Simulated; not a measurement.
## The hydrogen on a lattice site H_S in MgS (F-43m) at charge +1

Wanted: the geometry of H_S at charge +1 in MgS (F-43m), and the states that it brings. We take a cell of 54 host atoms with 1 S taken out and 1 H put in.

Program: an electronic-structure code. Level of theory: plane-wave PAW DFT, r2SCAN; relaxation and single points of a defect supercell at fixed charge in a uniform background. Results are calculated unless marked as measured.

**1. Set-up**

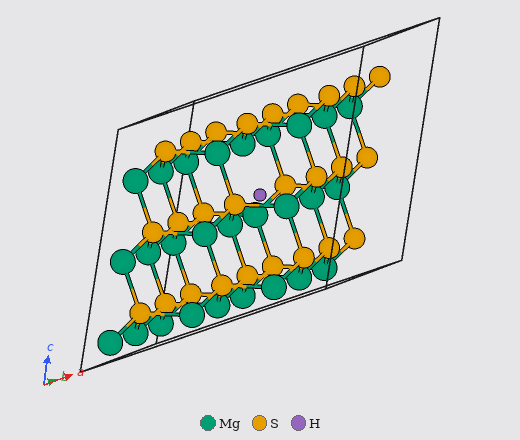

The cell as given, slightly off an axis (magnesium teal, sulfur orange, hydrogen purple).

The cell holds 54 atoms: 27 Mg, 26 S and 1 H. Cell: a = 12.014 Å, b = 12.014 Å, c = 12.014 Å, α = 60.0°, β = 60.0°, γ = 60.0°. It derives from MgS (space group F-43m). Nearest the centre at fractional (0.417, 0.417, 0.417): H28 at 0.00 Å, Mg29 at 2.45 Å, Mg45 at 2.45 Å, Mg33 at 2.45 Å, Mg27 at 2.45 Å, S16 at 4.00 Å, S24 at 4.00 Å, S12 at 4.00 Å. The cell carries charge +1.

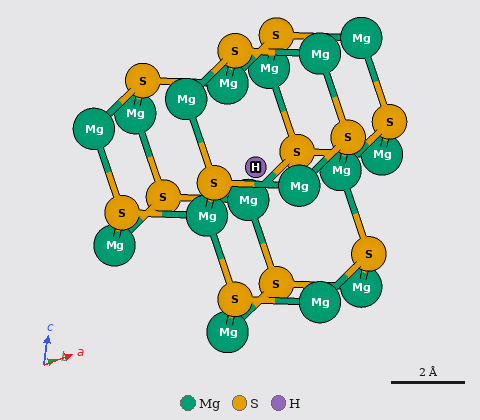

The atoms within 5 Å of the centre.

Coordinates:

```xyz
54
Lattice="0.0000 8.4952 8.4952 8.4952 0.0000 8.4952 8.4952 8.4952 0.0000" Properties=species:S:1:pos:R:3 pbc="T T T"
Mg    0.0000    0.0000    0.0000
S     1.4159    1.4159    1.4159
Mg    2.8317    2.8317    0.0000
S     4.2476    4.2476    1.4159
Mg    5.6634    5.6634    0.0000
S     7.0793    7.0793    1.4159
Mg    2.8317    0.0000    2.8317
S     4.2476    1.4159    4.2476
Mg    5.6634    2.8317    2.8317
S     7.0793    4.2476    4.2476
Mg    8.4952    5.6634    2.8317
S     9.9110    7.0793    4.2476
Mg    5.6634    0.0000    5.6634
S     7.0793    1.4159    7.0793
Mg    8.4952    2.8317    5.6634
S     9.9110    4.2476    7.0793
Mg   11.3269    5.6634    5.6634
S    12.7427    7.0793    7.0793
Mg    0.0000    2.8317    2.8317
S     1.4159    4.2476    4.2476
Mg    2.8317    5.6634    2.8317
S     4.2476    7.0793    4.2476
Mg    5.6634    8.4952    2.8317
S     7.0793    9.9110    4.2476
Mg    2.8317    2.8317    5.6634
S     4.2476    4.2476    7.0793
Mg    5.6634    5.6634    5.6634
H     7.0793    7.0793    7.0793
Mg    8.4952    8.4952    5.6634
S     9.9110    9.9110    7.0793
Mg    5.6634    2.8317    8.4952
S     7.0793    4.2476    9.9110
Mg    8.4952    5.6634    8.4952
S     9.9110    7.0793    9.9110
Mg   11.3269    8.4952    8.4952
S    12.7427    9.9110    9.9110
Mg    0.0000    5.6634    5.6634
S     1.4159    7.0793    7.0793
Mg    2.8317    8.4952    5.6634
S     4.2476    9.9110    7.0793
Mg    5.6634   11.3269    5.6634
S     7.0793   12.7427    7.0793
Mg    2.8317    5.6634    8.4952
S     4.2476    7.0793    9.9110
Mg    5.6634    8.4952    8.4952
S     7.0793    9.9110    9.9110
Mg    8.4952   11.3269    8.4952
S     9.9110   12.7427    9.9110
Mg    5.6634    5.6634   11.3269
S     7.0793    7.0793   12.7427
Mg    8.4952    8.4952   11.3269
S     9.9110    9.9110   12.7427
Mg   11.3269   11.3269   11.3269
S    12.7427   12.7427   12.7427
```

The host's dielectric constants go in as inputs: 4.14 for the electrons alone, 6.73 with the ions, computed on the host (DFPT, PBEsol, on the r2SCAN cell), and a cell off the functional's own equilibrium shifts the ionic part.

The cell's shortest repeat is 12.0 Å.

**2. Relaxing the atoms, r2SCAN**

Random displacements of about 0.05 Å break the site symmetry at the start, so that the relaxation can reach a distorted minimum if there is one. Forces are taken at one point at (¼, ¼, ¼). The cell holds 1 electron fewer than the neutral one, with a uniform background that keeps it neutral on the whole.

Contents of qp1.relax/input.yaml:

```yaml
crystal:
  lattice:
    - [0.0, 2.83172021, 2.83172021]
    - [2.83172021, 0.0, 2.83172021]
    - [2.83172021, 2.83172021, 0.0]
  atoms:
    - { symbol: Mg, position: [0.0, 0.0, 0.0] }
    - { symbol: S, position: [0.25, 0.25, 0.25] }
  supercell: [3, 3, 3]
  defects: [{ substitution: { at: 27, symbol: H } }]
total_charge: 1
basis:
  ecutwfc: 500
  xc_grid: 2
hamiltonian:
  xc: r2scan
  pseudopotentials: { kind: paw, paw: { folder: soft_1 } }
kpoints:
  mp_grid: { grid: [1, 1, 1], shift: [0.25, 0.25, 0.25] }
scf:
  occupations: { method: fixed }
  max_iter: 60
output:
  forces: true
  charged_corrections: { epsilon: 4.14, static_epsilon: 6.73 }
relax:
  f_tol: 0.02
  max_steps: 80
  random_displacement: { amplitude: 0.05, seed: 2354 }
checkpoint:
  write: "../qp1.relax.run"
  compress: false
  write_wavefunctions: true
  write_every: 100000
```

Run with:

```
dft run input.yaml --threads 4 --pin off --max-ram 15073MiB --backend cpu --events-out ev --progress --plain --runs-dir out
```

Numbers of over 12 decimals in the logs are rounded to 6 here.

The program printed:

```text
[... repeated set-up lines and file paths are left out, and long positions are rounded to six places ...]
Engine: dft, aarch64-unknown-linux-gnu
Pseudopotentials: kind: paw
Pseudopotential: Mg, paw, valence charge 10, recommended cutoff 500 eV (meta_gga), soft_1/Mg.paw
Pseudopotential: S, paw, valence charge 6, recommended cutoff 500 eV (meta_gga), soft_1/S.paw
Pseudopotential: H, paw, valence charge 1, recommended cutoff 500 eV (meta_gga), soft_1/H.paw
Functional definition: r2SCAN
  parameter k0 = 0.174
  parameter k1 = 0.065
  parameter a1 = 4.9479
  exchange = r2scan_x(k0 = k0, k1 = k1, a1 = a1)
  correlation = r2scan_c
Crystal: 54 atoms, lattice volume = 1226.153 Å³
Basis set: ecut = 500 eV, 30923 PW (Γ), exchange–correlation on 180×180×180 points (8 copies of the dense FFT grid, shifted against one another)
Bands: 267, of which v1, the nominal top of the filled ones, is band 213 counted from 1 (212 counted from 0)
Symmetry: 1 space group operations
k-points: 1
Non-local potential: Mg, projectors of the file, l = 0: 3, l = 1: 2, l = 2: 1
Non-local potential: S, projectors of the file, l = 0: 2, l = 1: 2, l = 2: 1
Non-local potential: H, projectors of the file, l = 0: 2, l = 1: 1
PAW form: soft (Blöchl's): semilocal exchange-correlation on the pseudo side does not see the compensation charge
PAW frozen core: Mg, regenerated for the run's functional (the file was generated under x = pbe(κ = 0.804, μ = 0.219515), c = pbe(β = 0.066725))
PAW frozen core: S, regenerated for the run's functional (the file was generated under x = pbe(κ = 0.804, μ = 0.219515), c = pbe(β = 0.066725))
PAW one-centre angular grid: Mg, 302 points (default); XC on 224 Gauss nodes
PAW one-centre angular grid: S, 302 points (default); XC on 160 Gauss nodes
PAW one-centre angular grid: H, 302 points (default); XC on 160 Gauss nodes
Initial density: superposition of atomic densities (chi_scale 0.1, normalization cell, long waves kept (reshape's long-wave potential 0.16 eV rms))
Initial wavefunctions: pseudopotential atomic-orbital guess
Functional: x = r2scan, c = r2scan; τ floored in thin density (d = 2e-4 eV/Å³)
SCF iter   1: F=—  HF=-75666.749062 eV  |F-HF|=—  |Δ(HF+E_count)|=         —  Δρ=4.36e-2  dr2=2.01e1  dr2_τ=3.96e-1  ethr=3.10e-3  ⟨swp⟩=6.0  Hψ=767  notcnv=0  defer=50
preconditioner: auto → Resta (q_TF=auto, 2.288 Å⁻¹)  ε∞=3.1  [insulator: Δε(μ)=4.229 eV  Ē_g=10.618 eV  n_scr=258 (ndim 8)  ℏωp=15.4 eV  f_vac=0.000  ε∞_Penn≈3.1]
SCF iter   2: F=—  HF=-75666.497381 eV  |F-HF|=—  |Δ(HF+E_count)|=   2.52e-1  Δρ=2.20e-2  dr2=5.87e0  dr2_τ=1.09e-1  ethr=3.10e-3  ⟨swp⟩=3.0  Hψ=501  notcnv=0  defer=50
SCF iter   3: F=—  HF=-75668.406814 eV  |F-HF|=—  |Δ(HF+E_count)|=    1.91e0  Δρ=4.00e-3  dr2=2.65e-1  dr2_τ=4.77e-3  ethr=1.38e-3  ⟨swp⟩=3.0  Hψ=302  notcnv=0  defer=51
SCF iter   4: F=—  HF=-75668.518750 eV  |F-HF|=—  |Δ(HF+E_count)|=   1.12e-1  Δρ=9.31e-4  dr2=9.09e-3  dr2_τ=1.82e-4  ethr=6.22e-5  ⟨swp⟩=3.0  Hψ=325  notcnv=0  defer=52
SCF iter   5: F=—  HF=-75668.525634 eV  |F-HF|=—  |Δ(HF+E_count)|=   6.88e-3  Δρ=1.41e-4  dr2=3.03e-4  dr2_τ=1.67e-5  ethr=2.13e-6  ⟨swp⟩=2.0  Hψ=381  notcnv=0  defer=52
SCF iter   6: F=—  HF=-75668.525729 eV  |F-HF|=—  |Δ(HF+E_count)|=   9.49e-5  Δρ=4.24e-5  dr2=2.21e-5  dr2_τ=1.02e-6  ethr=7.10e-8  ⟨swp⟩=2.0  Hψ=405  notcnv=0  defer=52
SCF iter   7: F=-75668.525740 eV  HF=-75668.525739 eV  |F-HF|=6.12e-7  |Δ(HF+E_count)|=   9.96e-6  Δρ=7.71e-6  dr2=8.87e-7  dr2_τ=6.17e-8  ethr=2.35e-9  ⟨swp⟩=4.0  Hψ=801  notcnv=0
SCF 1 converged in 7 iterations: F = -75668.525740 eV  dr2 = 8.87e-7
  greatest PAW one-centre occupation: 1.000 electrons in one spin orbital (limit 2), on the Mg atom at site 6 (counted from 0), in its partial waves of l = 0
relax step   1: F+E_penalty+E_count = -75668.52573951 eV  Δ(F+E_penalty+E_count) = +0.000e0 eV  max|allowed force component| = 6.889e-1 eV/Å  Δτ_max = 0.0000 Å  (7 SCF iters, dr2 threshold 1.00e-5 eV, accepted)
[... the SCF cycles and remarks between the steps are left out from here to the last step ...]
relax step   2: F+E_penalty+E_count = -75669.04943346 eV  Δ(F+E_penalty+E_count) = -5.237e-1 eV  max|allowed force component| = 2.210e-1 eV/Å  Δτ_max = 0.0964 Å  (6 SCF iters, dr2 threshold 2.97e-5 eV, accepted)
relax step   3: F+E_penalty+E_count = -75669.11530863 eV  Δ(F+E_penalty+E_count) = -6.588e-2 eV  max|allowed force component| = 1.090e-2 eV/Å  Δτ_max = 0.0345 Å  (5 SCF iters, dr2 threshold 3.05e-6 eV, accepted)
iter 1 solved again at ethr=3.84e-10 eV; its pass at ethr=3.10e-3 eV (dr2=1.64e-6 eV) is discarded
SCF iter   1: F=—  HF=-75669.115308 eV  |F-HF|=—  |Δ(HF+E_count)|=         —  Δρ=1.01e-5  dr2=1.64e-6  dr2_τ=1.23e-7  ethr=3.84e-10  ⟨swp⟩=1.0  Hψ=645  notcnv=0  defer=50
SCF iter   2: F=—  HF=-75669.115308 eV  |F-HF|=—  |Δ(HF+E_count)|=   6.41e-7  Δρ=6.06e-6  dr2=6.43e-7  dr2_τ=9.45e-9  ethr=3.84e-10  ⟨swp⟩=2.0  Hψ=287  notcnv=0  defer=50
SCF iter   3: F=-75669.115309 eV  HF=-75669.115309 eV  |F-HF|=1.72e-8  |Δ(HF+E_count)|=   5.26e-7  Δρ=1.16e-6  dr2=2.95e-8  dr2_τ=1.88e-9  ethr=2.35e-11  ⟨swp⟩=3.0  Hψ=844  notcnv=0
SCF 4 converged in 3 iterations: F = -75669.115309 eV  dr2 = 2.95e-8
relax step   4: F+E_penalty+E_count = -75669.11530899 eV  Δ(F+E_penalty+E_count) = -3.630e-7 eV  max|allowed force component| = 1.073e-2 eV/Å  Δτ_max = 0.0000 Å  (3 SCF iters, accepted)
NSCF: frozen V_eff on 1 k-points
the band table was solved once a step of the walk had ended and its energy, with any forces and stress, was formed, with the checks that follow a solve (1314 applications of the Hamiltonian). They found nothing against the state; [...]
iter 1 solved again at ethr=6.93e-12 eV; its pass at ethr=3.10e-3 eV (dr2=2.95e-8 eV) is discarded
SCF iter   1: F=—  HF=-75669.115309 eV  |F-HF|=—  |Δ(HF+E_count)|=         —  Δρ=1.16e-6  dr2=2.95e-8  dr2_τ=1.89e-9  ethr=6.93e-12  ⟨swp⟩=1.0  Hψ=745  notcnv=0
SCF iter   2: F=-75669.115309 eV  HF=-75669.115309 eV  |F-HF|=7.97e-9  |Δ(HF+E_count)|=   1.26e-8  Δρ=7.79e-7  dr2=1.36e-8  dr2_τ=1.00e-10  ethr=6.93e-12  ⟨swp⟩=3.0  Hψ=563  notcnv=0
SCF 5 converged in 2 iterations: F = -75669.115309 eV  dr2 = 1.36e-8
NSCF: frozen V_eff on 1 k-points
the band table was solved once a step of the walk had ended and its energy, with any forces and stress, was formed, with the checks that follow a solve (895 applications of the Hamiltonian). They found nothing against the state; [...]
SCF converged after 2 iterations
Free energy (F): -75669.115309 eV
Harris-Foulkes:  -75669.115309 eV  (|F-HF|=7.97e-9)
Internal energy: -75669.115309 eV  (E = F + TS)
E sigma→0 (E₀):  -75669.115309 eV
Fermi energy:    2.702726 eV
--- Per-component energies (eV) ---
  E_band       = -10519.841420
  E_kinetic    = 4666.330777
  E_local      = -53752.628194  (includes V_loc(G=0)·N_el)
  E_nonlocal   = 6155.986927
  E_hartree    = 18712.741172
  E_xc         = -2885.958845
  E_vxc        = -3324.410338  (∫ρ·V_xc dr)
  E_paw        = -24278.234328  (= ΣΔE_a)
  E_vpaw       = -1864.408681  (= ΣTr[D̂ρ^β])
  E_aug_tail   = -0.000610  (compensation charges beyond the density's cutoff)
  E_vtau       = 173.807045  (kinetic-family band-sum trace: ∫τ·v_τ [+ j·A + Jᵃ·Aᵃ] dr)
  E_ewald      = -24283.790656
  E_core_change = -3.561552  (= ΣΔE_core)
  E_smearing   = -0.000000  (= −TS)
  E_closure    = -0.000000  (closes the sum)
  E_deformation_potential = 10.281317  (in the stress; not in F)
  Σ components = -75669.115309   (vs F -75669.115309, Δ=0.00e0)
--- Forces (eV/Å), atoms counted from 1 ---
  atom   1  Mg    -0.00317346    -0.00077497    -0.00296845
  atom   2  S     -0.00066429     0.00053931     0.00379492
  [... 9 atoms left out ...]
  atom  12  S     -0.00586973    -0.00075517     0.00245647
  [... 3 atoms left out ...]
  atom  16  S      0.00181545     0.00484318    -0.00252949
  [... 7 atoms left out ...]
  atom  24  S     -0.00061514    -0.00258191     0.00572526
  [... 2 atoms left out ...]
  atom  27  Mg    -0.00542961    -0.00580635    -0.00425823
  atom  28  H      0.00409669     0.00381962     0.00193727
  atom  29  Mg    -0.00046996     0.00590646     0.00008296
  atom  30  S     -0.00366572    -0.00147228     0.00101484
  [... 1 atom left out ...]
  atom  32  S     -0.00243852     0.00226209    -0.00342813
  atom  33  Mg    -0.00032250     0.00104730     0.00019655
  [... 11 atoms left out ...]
  atom  45  Mg    -0.00255080    -0.00384892     0.00190414
  [... 9 atoms left out ...]
  max |Σ_I F_I| component: 1.22e-2 eV/Å
--- Charged-cell corrections in eV (Makov–Payne, q = +1.000 e, ε = 6.730) ---
  F (periodic)     = -75669.115309  (uncorrected; the corrections below are reported, never added to it)
  E_corr1          = +0.288690  (monopole, q²α_M/2εL)
  F Makov-Payne    = -75668.826619  (F + E_corr1; no measured alignment; for a localised charge, not one spread in a band: unchecked)
  no potential alignment in this run, which stands beside a crystal: run the host's input off dft write-host-input, and read the two finished runs by dft place-levels (neither reads a slab, a wire or a sheet, whose cell leaves a vacuum)
--- Band table (eV) ---
  k-point 0: bands = ["-74.4561", "-74.4428", "-74.4395", "-74.4364", [... 259 left out ...] "10.8332", "10.9656", "10.9669", "11.0303"]
--- Relaxed structure (4 steps of the walk, 4 accepted, 0 SCFs on fresh bases) ---
  F+E_penalty+E_count = -75669.11530899 eV   max|allowed force component| = 1.073e-2 eV/Å
  atoms:
    - { symbol: Mg, position: [-0.000426, 1.3127126948146939e-5, -0.000115] }
    - { symbol: S, position: [0.083123, 0.083352, 0.083421] }
    [... 9 atoms left out ...]
    - { symbol: S, position: [0.084702, 0.417281, 0.747231] }
    [... 3 atoms left out ...]
    - { symbol: S, position: [0.085113, 0.746674, 0.417171] }
    [... 7 atoms left out ...]
    - { symbol: S, position: [0.417099, 0.085431, 0.746800] }
    [... 2 atoms left out ...]
    - { symbol: Mg, position: [0.331603, 0.332083, 0.332000] }
    - { symbol: H, position: [0.416095, 0.416892, 0.416196] }
    - { symbol: Mg, position: [0.331243, 0.332043, 0.671389] }
    - { symbol: S, position: [0.416780, 0.417422, 0.747158] }
    [... 1 atom left out ...]
    - { symbol: S, position: [0.417191, 0.747419, 0.084815] }
    - { symbol: Mg, position: [0.331676, 0.671378, 0.331416] }
    [... 11 atoms left out ...]
    - { symbol: Mg, position: [0.671188, 0.331822, 0.331749] }
    [... 9 atoms left out ...]
```

Wall time 89 s (4 threads of Arm Neoverse V2, shared host); peak memory 2.8 GiB.

The steps of the relaxation:

```csv
step,energy less that of the first step (eV),largest force component (eV/Å)
1,0.0000,0.6889
2,-0.5237,0.2210
3,-0.5896,0.0109
4,-0.5896,0.0107
```

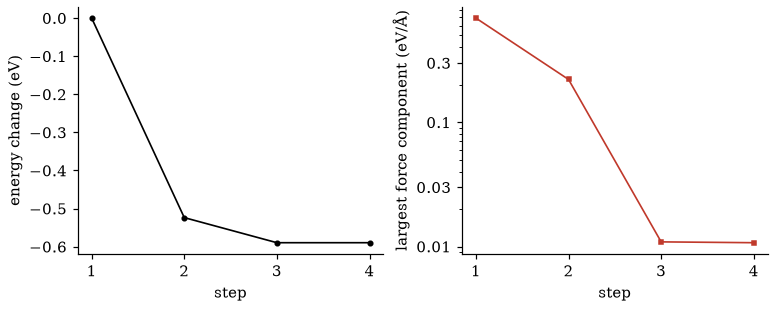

Energy and largest force along the relaxation.

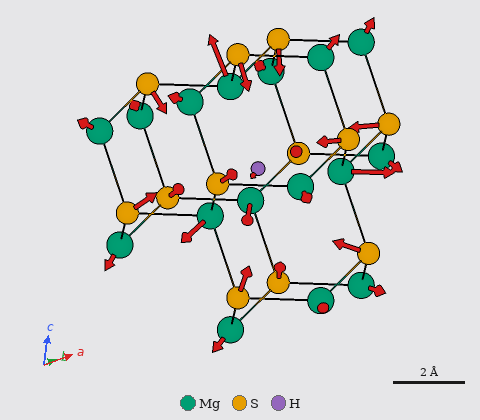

Displacements in the relaxation from the typed sites near the centre, exaggerated, the mean shift taken out; the longest in the cell stands for 0.05 Å.

The atoms that moved most (Å, from the sites as typed, ahead of the random displacement, the mean shift of all atoms taken out):

```
atom      dx      dy      dz  length
Mg29   0.028   0.025  -0.028   0.047
Mg45  -0.027   0.027   0.026   0.047
Mg33   0.023  -0.028   0.027   0.045
Mg27  -0.023  -0.024  -0.024   0.041
 S16  -0.025   0.022  -0.012   0.035
 S26   0.024   0.021   0.008   0.033
 S22   0.021   0.010   0.023   0.033
 S24  -0.010  -0.021   0.022   0.032
```

The largest force component ends at 0.0107 eV/Å, within the tolerance of 0.02 eV/Å. The energy fell by 0.59 eV, counted from the randomly displaced start.

Neighbours of H28 at the end:

| atom | distance (Å) |
| --- | --- |
| Mg27 | 2.487 |
| Mg33 | 2.496 |
| Mg45 | 2.502 |
| Mg29 | 2.503 |
| S26 | 3.966 |
| S16 | 3.969 |
| S10 | 3.970 |
| S22 | 3.970 |
| S44 | 3.974 |
| S32 | 3.976 |
| S24 | 3.977 |
| S34 | 3.977 |
| S40 | 3.979 |
| S12 | 3.979 |
| S46 | 3.981 |
| S30 | 3.983 |

(Continued in part 2 of 2.)

[Logs are printed without paths, hosts, clocks, repeated set-up lines and the standing remarks that a program may print on its own settings, such as how far it seeks lower states.]

[Hosts, paths, dates, database ids (printed as entryN), source tags and the programs' standing remarks are cut or masked in the printed files.]

[A defect's name tells the site on which it was built; relaxed atoms can leave that site.]

[For some hosts the program warned that the k-mesh of the response run may be too coarse for force constants and the static dielectric constant; such warnings are not shown here.]
